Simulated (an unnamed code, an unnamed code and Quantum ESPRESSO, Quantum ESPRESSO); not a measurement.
# KNi2S2: Hubbard U from linear response

Wanted: U for Ni in KNi2S2 without fitting to experiment.

Method: functionals named at each step; plane waves, U on orthogonalised atomic orbitals unless named otherwise, collinear spin, no spin–orbit coupling, in the unnamed code and Quantum ESPRESSO 7.5.

**1. The starting structure**

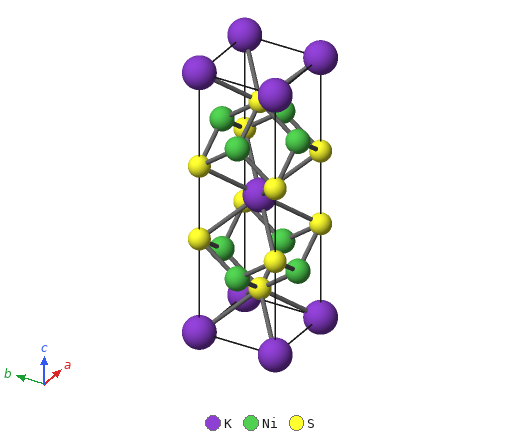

Start, viewed from a free direction; potassium purple, nickel green, sulfur yellow. This picture shows the conventional cell, with its axes. Some periodic images of atoms are drawn too.

Coordinates:

```cif
data_structure
_symmetry_space_group_name_H-M 'I4/mmm'
_symmetry_Int_Tables_number 139
_cell_length_a 3.7910
_cell_length_b 3.7910
_cell_length_c 12.8290
_cell_angle_alpha 90.000
_cell_angle_beta 90.000
_cell_angle_gamma 90.000
_cell_volume 184.37
loop_
_atom_site_label
_atom_site_type_symbol
_atom_site_symmetry_multiplicity
_atom_site_Wyckoff_symbol
_atom_site_fract_x
_atom_site_fract_y
_atom_site_fract_z
_atom_site_occupancy
K1 K 2 a 0.00000 0.00000 0.00000 1
Ni1 Ni 4 d 0.00000 0.50000 0.25000 1
S1 S 4 e 0.00000 0.00000 0.36000 1
```

**2. Choosing the state**

The response depends on the magnetic state, so a state is chosen first, with a typed U.

One start converged, under PBE with U = 5.7 eV on Ni d, ortho-atomic projectors, Quantum ESPRESSO with GBRV potentials.

File pw.in:

```
&control
  calculation = 'scf'
  prefix = 'pw'
  outdir = './tmp/'
  pseudo_dir = './pseudo/'
  verbosity = 'low'
/
&system
  ibrav = 0
  nat = 5
  ntyp = 3
  ecutwfc = 45
  ecutrho = 360
  nbnd = 43
  occupations = 'smearing'
  smearing = 'fd'
  degauss = 0.00367493
  nspin = 2
  starting_magnetization(1) = 0.1111
/
&electrons
  conv_thr = 1.2e-08
  electron_maxstep = 120
  mixing_beta = 0.3
  mixing_mode = 'plain'
/
ATOMIC_SPECIES
  Ni 58.6934 Ni.upf
  K 39.0983 K.upf
  S 32.0600 S.upf
CELL_PARAMETERS angstrom
  -1.89550000 1.89550000 6.41450000
  1.89550000 -1.89550000 6.41450000
  1.89550000 1.89550000 -6.41450000
ATOMIC_POSITIONS crystal
  Ni 0.75000000 0.25000000 0.50000000
  Ni 0.25000000 0.75000000 0.50000000
  K 0.00000000 0.00000000 0.00000000
  S 0.36000000 0.36000000 0.00000000
  S 0.64000000 0.64000000 0.00000000
K_POINTS automatic
  8 8 8 0 0 0
HUBBARD {ortho-atomic}
U Ni-3d 5.7
```

On the command line:

```bash
$ OMP_NUM_THREADS=1 mpirun -n 4 pw.x -nk 4 -in pw.in > pw.out
```

The log of the run:

```text
Program PWSCF v.7.5 starts
[...]
unit-cell volume          =     622.1097 (a.u.)^3
     number of atoms/cell      =            5
[...]
number of electrons       =        57.00
     number of Kohn-Sham states=           43
     kinetic-energy cutoff     =      45.0000  Ry
     charge density cutoff     =     360.0000  Ry
     scf convergence threshold =      1.2E-08
[...]
Exchange-correlation=  SLA  PW   PBX  PBC
[...]
Hubbard projectors: ortho-atomic
     Hubbard parameters of DFT+U (Dudarev formulation) in eV:
[...]
atomic species   magnetization
[...]
16 Sym. Ops., with inversion, found
[...]
number of k points=    59  Fermi-Dirac smearing, width (Ry)=  0.0037
[...]
Number of occupied Hubbard levels =   16.0000
     Atomic wfc used for Hubbard projectors are orthogonalized
[...]
iteration #  1     ecut=    45.00 Ry     beta= 0.30
[...]
Number of occupied Hubbard levels =    4.8984
     total energy              =    -764.71912126 Ry
     estimated scf accuracy    <      81.70248161 Ry
     total magnetization       =     1.93 Bohr mag/cell
     absolute magnetization    =     2.41 Bohr mag/cell
     iteration #  2     ecut=    45.00 Ry     beta= 0.30
[...]
total energy              =    -788.01767800 Ry
     estimated scf accuracy    <      52.09500177 Ry
     total magnetization       =     0.27 Bohr mag/cell
[...]
occupation matrix ns (before diag.):
[...]
SPIN  2
     eigenvalues:
[...]
eigenvectors (columns):
[...]
occupation matrix ns (before diag.):
[...]
------------------------ ATOM    2 ------------------------
     Tr[ns(  2)] (up, down, total) =   4.88532  3.76237  8.64769
     Atomic magnetic moment for atom   2 =   1.12295
     SPIN  1
     eigenvalues:
[...]
eigenvectors (columns):
[...]
occupation matrix ns (before diag.):
[...]
SPIN  2
     eigenvalues:
[...]
eigenvectors (columns):
[...]
occupation matrix ns (before diag.):
[...]
0.000  0.000  0.000  0.919 -0.000
       0.000  0.000  0.000 -0.000  0.676
     Number of occupied Hubbard levels =   17.2954
     Number of k-points >= 100: set verbosity='high' to print the bands.
     the Fermi energy is     8.6768 ev
!    total energy              =    -791.52429111 Ry
     estimated scf accuracy    <          3.4E-10 Ry
     smearing contrib. (-TS)   =      -0.00233589 Ry
     internal energy E=F+TS    =    -791.52195522 Ry
     The total energy is F=E-TS. E is the sum of the following terms:
     one-electron contribution =    -743.90072113 Ry
     hartree contribution      =     394.86975343 Ry
     xc contribution           =     -97.39306293 Ry
     ewald contribution        =    -345.49353848 Ry
     Hubbard energy            =       0.39561389 Ry
     total magnetization       =     3.00 Bohr mag/cell
     absolute magnetization    =     3.18 Bohr mag/cell
     convergence has been achieved in  25 iterations
=------------------------------------------------------------------------------=
   JOB DONE.
=------------------------------------------------------------------------------=
```

Wall time 7.6 min (4 MPI ranks of Arm Neoverse V1, shared host); peak memory 1.2 GiB.

Spin moment in the sphere by atom:

```csv
atom,spin moment in the sphere (μB)
K1,0.02
Ni2,1.14
Ni3,1.14
S4,0.26
S5,0.26
```

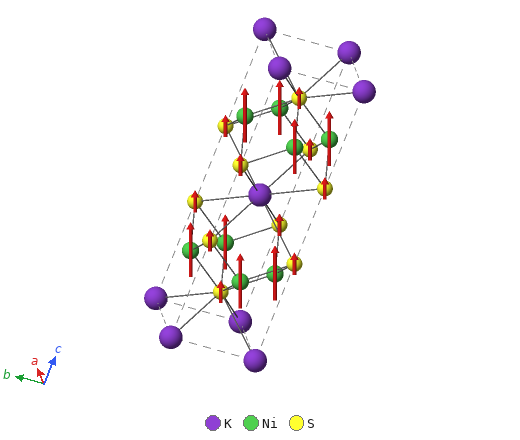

Spin moment in the sphere as arrows, the longest 1.14 μB. Up and down stand for the sign. Arrows give size and sign along the axis of quantisation, drawn up and down the page. Each arrow also spans its atom, so small moments look longer than they are. Some periodic images of atoms are drawn too.

**3. Reference state for the response (PBE, q = 0 alone, QE, GBRV)**

The response needs a tightly converged ground state with the Hubbard machinery on and a vanishing or chosen U.

The potential files are GBRV's for PBE; pw.x takes the functional from them. The tables below number the atoms in the order of the source structure, while pw.in lists the atoms with a U first.

pw.in, as its differences from that of step 2:

```diff
@@ -13,3 +13,3 @@
   ecutrho = 360
-  nbnd = 43
+  nbnd = 42
   occupations = 'smearing'
@@ -18,6 +18,6 @@
   nspin = 2
-  starting_magnetization(1) = 0.1111
+  starting_magnetization(1) = 0.0722
 /
 &electrons
-  conv_thr = 1.2e-08
+  conv_thr = 1.2e-11
   electron_maxstep = 120
@@ -41,4 +41,4 @@
 K_POINTS automatic
-  8 8 8 0 0 0
+  6 6 6 0 0 0
 HUBBARD {ortho-atomic}
-U Ni-3d 5.7
+U Ni-3d 1e-08
```

The log of the run:

```text
[banner, memory and clock lines left out]
Program PWSCF v.7.5 starts
[...]
unit-cell volume          =     622.1097 (a.u.)^3
     number of atoms/cell      =            5
[...]
number of electrons       =        57.00
     number of Kohn-Sham states=           42
     kinetic-energy cutoff     =      45.0000  Ry
     charge density cutoff     =     360.0000  Ry
     scf convergence threshold =      1.2E-11
[...]
Exchange-correlation=  SLA  PW   PBX  PBC
[...]
Hubbard projectors: ortho-atomic
     Hubbard parameters of DFT+U (Dudarev formulation) in eV:
[...]
atomic species   magnetization
[...]
16 Sym. Ops., with inversion, found
[...]
number of k points=    30  Fermi-Dirac smearing, width (Ry)=  0.0037
[...]
Number of occupied Hubbard levels =   16.0000
     Atomic wfc used for Hubbard projectors are orthogonalized
[...]
iteration #  1     ecut=    45.00 Ry     beta= 0.30
[...]
Number of occupied Hubbard levels =    3.1737
     total energy              =    -758.53520544 Ry
     estimated scf accuracy    <      96.39764140 Ry
     total magnetization       =     0.21 Bohr mag/cell
     absolute magnetization    =     0.40 Bohr mag/cell
     iteration #  2     ecut=    45.00 Ry     beta= 0.30
[...]
total energy              =    -786.09878438 Ry
     estimated scf accuracy    <      80.00005909 Ry
[...]
k =-1.5282-0.3056-0.1806 (  3180 PWs)   bands (ev):
[...]
k =-0.0000 0.9169-0.0903 (  3178 PWs)   bands (ev):
[...]
k =-1.5282-0.6113-0.0903 (  3170 PWs)   bands (ev):
[...]
k = 0.0000 0.6113 0.0000 (  3183 PWs)   bands (ev):
[...]
k = 0.3056 0.9169 0.0000 (  3171 PWs)   bands (ev):
[...]
k =-1.2226-0.6113 0.0000 (  3164 PWs)   bands (ev):
[...]
k =-0.0000-0.0000 0.3613 (  3186 PWs)   bands (ev):
[...]
k =-1.8338-0.3056-0.0903 (  3173 PWs)   bands (ev):
[...]
k =-0.0000 1.2226-0.0000 (  3186 PWs)   bands (ev):
[...]
k =-1.5282-0.3056-0.0000 (  3184 PWs)   bands (ev):
[...]
18.0378  18.2102
          k =-1.8338-1.8338-0.5419 (  3154 PWs)   bands (ev):
[...]
8.3133   8.4944   8.4944   9.0204   9.8889   9.8889  12.2967  12.3066
    12.6397  14.6270  14.8153  15.3371  15.3371  15.9260  16.9651  16.9651
    17.1988  19.1481
     the Fermi energy is     8.9456 ev
!    total energy              =    -791.95414951 Ry
     estimated scf accuracy    <          2.4E-12 Ry
     smearing contrib. (-TS)   =      -0.00265880 Ry
     internal energy E=F+TS    =    -791.95149070 Ry
     The total energy is F=E-TS. E is the sum of the following terms:
     one-electron contribution =    -742.21693415 Ry
     hartree contribution      =     392.93724293 Ry
     xc contribution           =     -97.17826101 Ry
     ewald contribution        =    -345.49353848 Ry
     Hubbard energy            =       0.00000000 Ry
     total magnetization       =     2.59 Bohr mag/cell
     absolute magnetization    =     2.70 Bohr mag/cell
     convergence has been achieved in  22 iterations
```

Elapsed: 3.8 min, on 4 MPI ranks; peak memory 1.1 GiB; 15 min of CPU time.

Read from the output:

- magnetization: 2.59 μB
- final state: ferromagnetic
- largest moment: 1.006 μB

**4. PBE, q = 0 alone, QE, GBRV**

The cheapest recipe shifts the site in the one cell. hp.x does this by perturbation theory on a saved ground state with a vanishing U.

File hp.in:

```
&inputhp
  prefix = 'pw'
  outdir = './tmp/'
  nq1 = 1, nq2 = 1, nq3 = 1
  conv_thr_chi = 1.0e-06
  iverbosity = 2
/
```

On the command line:

```bash
$ OMP_NUM_THREADS=1 mpirun -n 4 hp.x -nk 4 -in hp.in > hp.out
```

The log of the run:

```text
Program HP v.7.5 starts
[...]
Calculation of Hubbard parameters using the HP code based on DFPT
[...]
Exchange-correlation= PBE
[...]
unit-cell volume          =      622.1097 (a.u.)^3
     number of atoms/cell      =             5
[...]
Input Hubbard parameters (in eV):
[...]
The grid of q-points ( 1, 1, 1)  (  1 q-points ) :
[...]
Calculation for q #   1 = (   0.0000000   0.0000000   0.0000000 )
[...]
unit-cell volume          =     622.1097 (a.u.)^3
     number of atoms/cell      =            5
[...]
number of electrons       =        57.00
     number of Kohn-Sham states=           42
     kinetic-energy cutoff     =      45.0000  Ry
     charge density cutoff     =     360.0000  Ry
     Exchange-correlation= PBE
[...]
Hubbard projectors: ortho-atomic
     Hubbard parameters of DFT+U (Dudarev formulation) in eV:
[...]
atomic species   magnetization
[...]
8 Sym. Ops. (no inversion) found
[...]
number of k points=    30  Fermi-Dirac smearing, width (Ry)=  0.0037
[...]
Number of occupied Hubbard levels =   17.1840
     Atomic wfc used for Hubbard projectors are orthogonalized
[...]
G cutoff = 1573.8818  (  71725 G-vectors)     FFT grid: ( 80, 80, 80)
     G cutoff =  786.9409  (  25359 G-vectors)  smooth grid: ( 60, 60, 60)
[...]
Atomic wfc used for the projector on the Hubbard manifold are orthogonalized
[...]
atom #  1   q point #   1   iter #   1
[...]
chi:   1  -0.7156517229
      chi:   2   0.4549296192
[...]
atom #  1   q point #   1   iter #   2
[...]
chi:   1   3.0910597754   residue:    3.8067114983
      chi:   2  -2.9111807269   residue:    3.3661103461
[...]
atom #  1   q point #   1   iter #   3
[...]
chi:   1  -0.1483149820   residue:    3.2393747575
[...]
atom #  1   q point #   1   iter #  11
[...]
chi:   1  -0.1094497475   residue:    0.0000711493
      chi:   2   0.0201184749   residue:    0.0001056633
[...]
atom #  1   q point #   1   iter #  12
```

Elapsed: 11 min, on 4 MPI ranks; peak memory 1.8 GiB.

The run was stopped unfinished when the time set aside for it ran out, so what it printed is not taken as a result.

**5. Reference state for the response (PBE, q-mesh 2×2×2, QE, GBRV)**

The response needs a tightly converged ground state with the Hubbard machinery on and a vanishing or chosen U.

pw.in is that of step 3.

On the command line:

```bash
$ OMP_NUM_THREADS=1 mpirun -n 4 pw.x -nk 4 -in pw.in > pw.out
```

The log of the run:

```text
[banner, memory and clock lines left out]
Program PWSCF v.7.5 starts
[...]
unit-cell volume          =     622.1097 (a.u.)^3
     number of atoms/cell      =            5
[...]
number of electrons       =        57.00
     number of Kohn-Sham states=           42
     kinetic-energy cutoff     =      45.0000  Ry
     charge density cutoff     =     360.0000  Ry
     scf convergence threshold =      1.2E-11
[...]
Exchange-correlation=  SLA  PW   PBX  PBC
[...]
Hubbard projectors: ortho-atomic
     Hubbard parameters of DFT+U (Dudarev formulation) in eV:
[...]
atomic species   magnetization
[...]
16 Sym. Ops., with inversion, found
[...]
number of k points=    30  Fermi-Dirac smearing, width (Ry)=  0.0037
[...]
Number of occupied Hubbard levels =   16.0000
     Atomic wfc used for Hubbard projectors are orthogonalized
[...]
iteration #  1     ecut=    45.00 Ry     beta= 0.30
[...]
Number of occupied Hubbard levels =    3.1737
     total energy              =    -758.53520544 Ry
     estimated scf accuracy    <      96.39764140 Ry
     total magnetization       =     0.21 Bohr mag/cell
     absolute magnetization    =     0.40 Bohr mag/cell
     iteration #  2     ecut=    45.00 Ry     beta= 0.30
[...]
total energy              =    -786.09878438 Ry
     estimated scf accuracy    <      80.00005909 Ry
[...]
k =-1.5282-0.3056-0.1806 (  3180 PWs)   bands (ev):
[...]
k =-0.0000 0.9169-0.0903 (  3178 PWs)   bands (ev):
[...]
k =-1.5282-0.6113-0.0903 (  3170 PWs)   bands (ev):
[...]
k = 0.0000 0.6113 0.0000 (  3183 PWs)   bands (ev):
[...]
k = 0.3056 0.9169 0.0000 (  3171 PWs)   bands (ev):
[...]
k =-1.2226-0.6113 0.0000 (  3164 PWs)   bands (ev):
[...]
k =-0.0000-0.0000 0.3613 (  3186 PWs)   bands (ev):
[...]
k =-1.8338-0.3056-0.0903 (  3173 PWs)   bands (ev):
[...]
k =-0.0000 1.2226-0.0000 (  3186 PWs)   bands (ev):
[...]
k =-1.5282-0.3056-0.0000 (  3184 PWs)   bands (ev):
[...]
18.0378  18.2102
          k =-1.8338-1.8338-0.5419 (  3154 PWs)   bands (ev):
[...]
8.3133   8.4944   8.4944   9.0204   9.8889   9.8889  12.2967  12.3066
    12.6397  14.6270  14.8153  15.3371  15.3371  15.9260  16.9651  16.9651
    17.1988  19.1481
     the Fermi energy is     8.9456 ev
!    total energy              =    -791.95414951 Ry
     estimated scf accuracy    <          2.4E-12 Ry
     smearing contrib. (-TS)   =      -0.00265880 Ry
     internal energy E=F+TS    =    -791.95149070 Ry
     The total energy is F=E-TS. E is the sum of the following terms:
     one-electron contribution =    -742.21693415 Ry
     hartree contribution      =     392.93724293 Ry
     xc contribution           =     -97.17826101 Ry
     ewald contribution        =    -345.49353848 Ry
     Hubbard energy            =       0.00000000 Ry
     total magnetization       =     2.59 Bohr mag/cell
     absolute magnetization    =     2.70 Bohr mag/cell
     convergence has been achieved in  22 iterations
```

The job ended after 3.8 min (4 MPI ranks; peak memory 1.1 GiB).

Numbers from this step:

```
magnetization  : 2.59 μB
final state    : ferromagnetic
largest moment : 1.006 μB
```

**6. PBE, q-mesh 2×2×2, QE, GBRV**

A mesh of wavevectors stands for a supercell in which the shifted site is farther from its images. hp.x does this by perturbation theory on a saved ground state with a vanishing U.

File hp.in:

```
&inputhp
  prefix = 'pw'
  outdir = './tmp/'
  nq1 = 2, nq2 = 2, nq3 = 2
  conv_thr_chi = 1.0e-06
  iverbosity = 2
/
```

On the command line:

```bash
$ OMP_NUM_THREADS=1 mpirun -n 4 hp.x -nk 4 -in hp.in > hp.out
```

The log of the run:

```text
Program HP v.7.5 starts
[...]
Calculation of Hubbard parameters using the HP code based on DFPT
[...]
Exchange-correlation= PBE
[...]
unit-cell volume          =      622.1097 (a.u.)^3
     number of atoms/cell      =             5
[...]
Input Hubbard parameters (in eV):
[...]
The grid of q-points ( 2, 2, 2)  (  4 q-points ) :
[...]
Calculation for q #   1 = (   0.0000000   0.0000000   0.0000000 )
[...]
unit-cell volume          =     622.1097 (a.u.)^3
     number of atoms/cell      =            5
[...]
number of electrons       =        57.00
     number of Kohn-Sham states=           42
     kinetic-energy cutoff     =      45.0000  Ry
     charge density cutoff     =     360.0000  Ry
     Exchange-correlation= PBE
[...]
Hubbard projectors: ortho-atomic
     Hubbard parameters of DFT+U (Dudarev formulation) in eV:
[...]
atomic species   magnetization
[...]
8 Sym. Ops. (no inversion) found
[...]
number of k points=    30  Fermi-Dirac smearing, width (Ry)=  0.0037
[...]
Number of occupied Hubbard levels =   17.1840
     Atomic wfc used for Hubbard projectors are orthogonalized
[...]
G cutoff = 1573.8818  (  71725 G-vectors)     FFT grid: ( 80, 80, 80)
     G cutoff =  786.9409  (  25359 G-vectors)  smooth grid: ( 60, 60, 60)
[...]
Atomic wfc used for the projector on the Hubbard manifold are orthogonalized
[...]
atom #  1   q point #   1   iter #   1
[...]
chi:   1  -0.7156517229
      chi:   2   0.4549296192
[...]
atom #  1   q point #   1   iter #   2
[...]
chi:   1   3.0910597754   residue:    3.8067114983
      chi:   2  -2.9111807269   residue:    3.3661103461
[...]
atom #  1   q point #   1   iter #   3
[...]
chi:   1  -0.1483149820   residue:    3.2393747575
[...]
atom #  1   q point #   1   iter #   8
[...]
chi:   1  -0.1089829920   residue:    0.0012321201
      chi:   2   0.0205852072   residue:    0.0003492498
[...]
atom #  1   q point #   1   iter #   9
```

The job ended after 8.3 min (4 MPI ranks; peak memory 1.8 GiB).

The run was stopped unfinished when the time set aside for it ran out, so what it printed is not taken as a result.

(Continued in part 2 of 2.)

[Logs and program files are shortened in this print: banners, set-up blocks, solver, clock and traceback lines can be left out without a mark of their own.]

[Logs are printed without paths, hosts, clocks, repeated set-up lines and the standing remarks that a program may print on its own settings, such as how far it seeks lower states.]

[Hosts, paths, dates, database ids (printed as entryN), source tags and the programs' standing remarks are cut or masked in the printed files.]

[Where a cell is said to come from a database of computed structures, the database is the Materials Project.]
